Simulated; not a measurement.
**Run report: Si, geometry relaxation (part 1 of 4)**

- system: Si (slab, 17 atoms in the cell)
- method: DFT PBE, scalar-relativistic, plane waves, PAW, PAW set soft_1, spin-polarised

The structure derives from a Materials Project entry. The input holds or restrains some coordinates. Forces given for the steps count only the free coordinates. Figures and captions count atoms from 1; the log counts them from 0 in places.

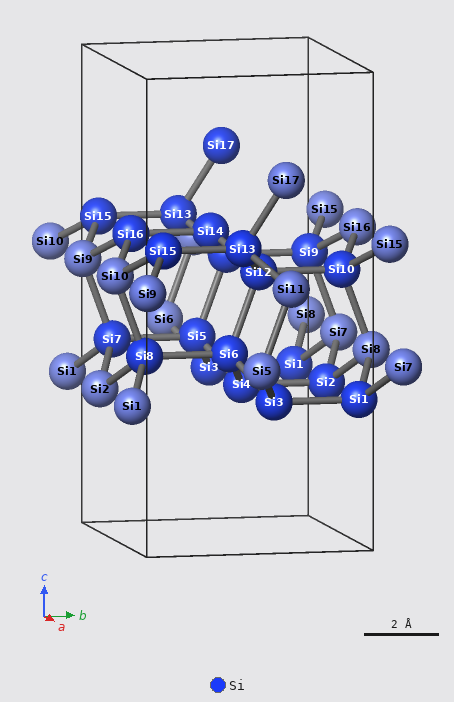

**Figure 1.** The structure as given in the input (ball-and-stick view of the cell of the calculation, with the vacuum cut short, seen slightly off an axis; neighbours outside the cell are drawn fainter; atoms are numbered from 1 in the order of the input). An atom can appear more than once, as a periodic image. Near neighbours in the periodic cell (some may lie outside the picture): Si has 3 Si at 2.24 to 2.38 Å; Si has 4 Si at 2.24 to 2.38 Å; Si has 1 Si at 2.29 Å.

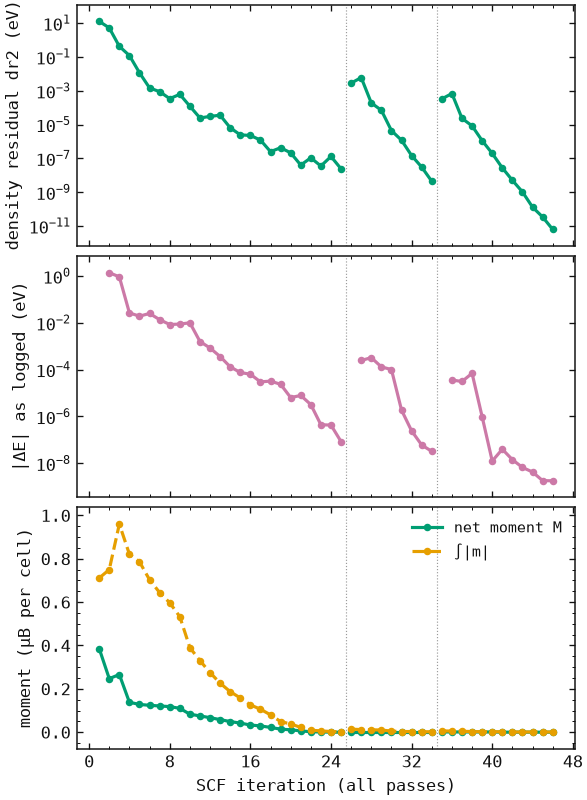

**Figure 2.** Convergence of the self-consistent field: density residual dr2, size of the energy change and magnetic moment against the SCF iteration. The dotted lines part the SCF passes of the relaxation: geometry steps, rejected trials and re-solves on a re-selected basis. The passes take 25, 9 and 12 iterations. The net moment goes from 0.4 to 0.0 μB per cell, and ∫|m| falls to zero.

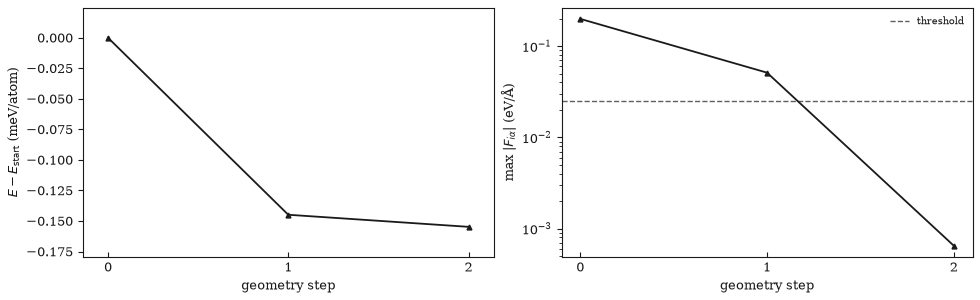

**Figure 3.** Progress of the restrained relaxation, step by step (the first geometry is step 0 here and step 1 in the log).

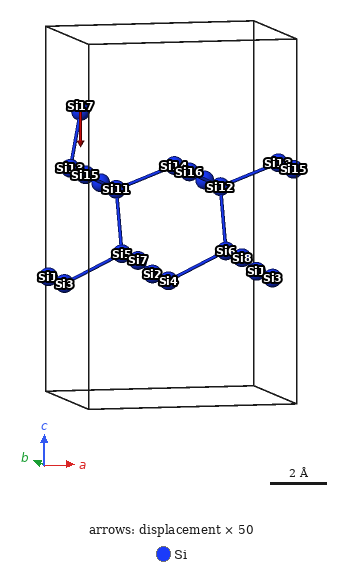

**Figure 4.** The starting structure with the displacements as red arrows, magnified 50 times (ball-and-stick view of the cell of the calculation, with the vacuum cut short, seen slightly off an axis). The largest move is that of Si17, 0.026 Å. The cell stays as it was. Distances before and after: Si13–Si17 2.293 → 2.271 Å. The energy falls by 0.2 meV per atom in 2 geometry steps. Largest force component: 0.2 eV/Å at the start, 0.00065 eV/Å at the end. (Atoms are counted from 1 in the order of the input.)

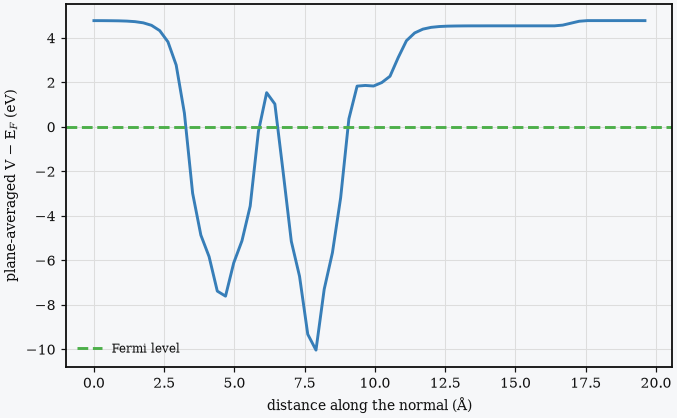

**Figure 5.** Plane average of the electrostatic potential energy of an electron across the cell, from the Fermi level. The vacuum level lies 4.54 eV above the Fermi level on the upper side and 4.78 eV on the lower.

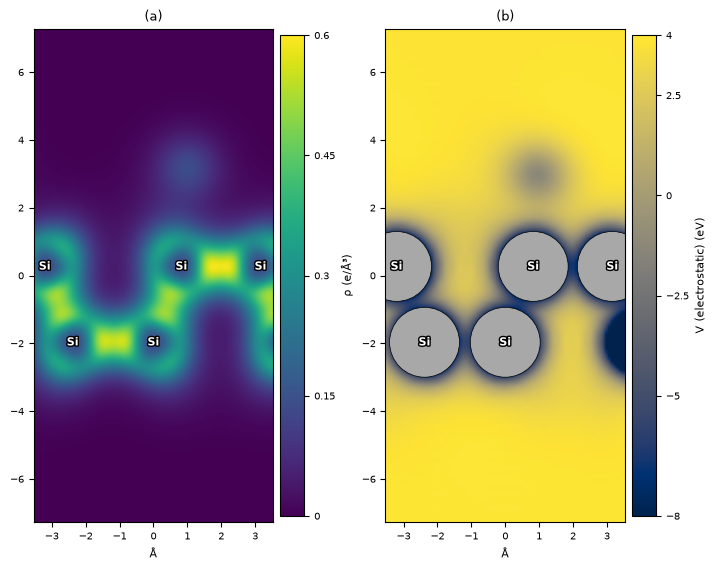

**Figure 6.** (a) valence charge density (pseudo); (b) electrostatic potential energy of an electron on the (100) plane of the calculation cell, a cut from vacuum to vacuum. Grey discs, where drawn, cover atomic cores. Atoms in the plane: Si. Si–Si (2.33 Å): ρ is about 0.59 e/Å³ halfway, a local maximum along the line. Si–Si (2.38 Å): ρ is about 0.55 e/Å³ halfway, a local maximum along the line. The density dies away to nearly zero in the vacuum. The fields are those of the smooth PAW valence density.

The input and output of the run follow.

The input:
```yaml
crystal:
  lattice:
    - [7.7021644573, 0.0, 0.0]
    - [0.0, 6.3646810416, 0.0]
    - [0.0, 0.0, 19.7525435484]
  atoms:
    - { symbol: Si, position: [0.0, 0.9370679285, 0.2025055654] }
    - { symbol: Si, position: [0.5, 0.9370679285, 0.2025055654] }
    - { symbol: Si, position: [0.0, 0.5629320715, 0.2025055654] }
    - { symbol: Si, position: [0.5, 0.5629320715, 0.2025055654] }
    - { symbol: Si, position: [0.25, 0.4370679285, 0.258787516] }
    - { symbol: Si, position: [0.75, 0.4370679285, 0.258787516] }
    - { symbol: Si, position: [0.25, 0.0629320715, 0.258787516] }
    - { symbol: Si, position: [0.75, 0.0629320715, 0.258787516] }
    - { symbol: Si, position: [0.25, 0.9333044712, 0.3720589478] }
    - { symbol: Si, position: [0.75, 0.9333044712, 0.3720589478] }
    - { symbol: Si, position: [0.25, 0.5666955288, 0.3720589478] }
    - { symbol: Si, position: [0.75, 0.5666955288, 0.3720589478] }
    - { symbol: Si, position: [0.0, 0.4259907577, 0.4177964994] }
    - { symbol: Si, position: [0.5, 0.4259907577, 0.4177964994] }
    - { symbol: Si, position: [0.0, 0.0740092423, 0.4177964994] }
    - { symbol: Si, position: [0.5, 0.0740092423, 0.4177964994] }
    - { symbol: Si, position: [0.0833333333, 0.5926574244, 0.5154543433], spin: 2.0 }
basis:
  ecutwfc: 420
kpoints:
  mp_grid: { grid: [4, 4, 1] }
hamiltonian:
  xc: pbe
  pseudopotentials: { kind: paw, paw: { folder: soft_1 } }
scf:
  occupations: { method: gaussian, width: 0.05 }
output:
  forces: true
  eigenvalues: true
  populations: true
  write_density: true
  write_potential: true
  elf: true
  volumetric_format: npy
magnetization:
  spin_polarized: true
relax:
  adjacent_minimum: "off"
  f_tol: 0.025
  max_steps: 16
  constraints:
    - { sites: [0, 1, 2, 3, 4, 5, 6, 7, 8, 9, 10, 11, 12, 13, 14, 15] }
    - { sites: [16], fix: xy }
efield:
  axis: 3
  dipole_correction: true
  ramp_width: 0.04
```

Launch command:
```bash
dft run input.yaml --threads 4 --pin off --max-ram 12288MiB --backend cpu --events-out ev --progress --plain --runs-dir out
```

Output:
```
Engine: dft, x86_64-unknown-linux-gnu
Pseudopotentials: kind: paw
Pseudopotential: Si, paw, valence charge 4, recommended cutoff 420 eV (normal), [file]
Functional definition: PBE
  parameter kappa = 0.804
  parameter beta = 0.06672455060314922
  exchange = pbe_x(kappa = kappa, mu = beta*pi^2/3)
  correlation = pbe_c(beta = beta)
Crystal: 17 atoms, lattice volume = 968.306 Å³
Basis set: ecut = 420 eV, 18943 PW (Γ), exchange–correlation on 108×90×270 points (8 copies of the dense FFT grid, shifted against one another)
Bands: 52, of which v1, the nominal top of the filled ones, is band 34 counted from 1 (33 counted from 0)
Symmetry: 1 space group operations
k-points: 10 of 16 (time reversal used)
Non-local potential: Si, projectors of the file, l = 0: 2, l = 1: 2, l = 2: 1
PAW form: soft (Blöchl's): semilocal exchange-correlation on the pseudo side does not see the compensation charge
PAW one-centre angular grid: Si, 110 points (default); XC on 64 Gauss nodes
Initial density: superposition of atomic densities (neutral atoms: chi_scale 0, normalization atom)
Starting moments: Σ|m| = 2 μB on 1 of 17 sites
Initial wavefunctions: pseudopotential atomic-orbital guess
Functional: x = pbe(κ = 0.804, μ = 0.2195149727645171), c = pbe(β = 0.06672455060314922)
```

Cost: a run of the PBE relaxation behind this (17 atoms in its input) took 6.3 min on 4 threads of Arm Neoverse N1, with a peak memory of 1.8 GiB. The host was shared with other jobs. The program was a development build.
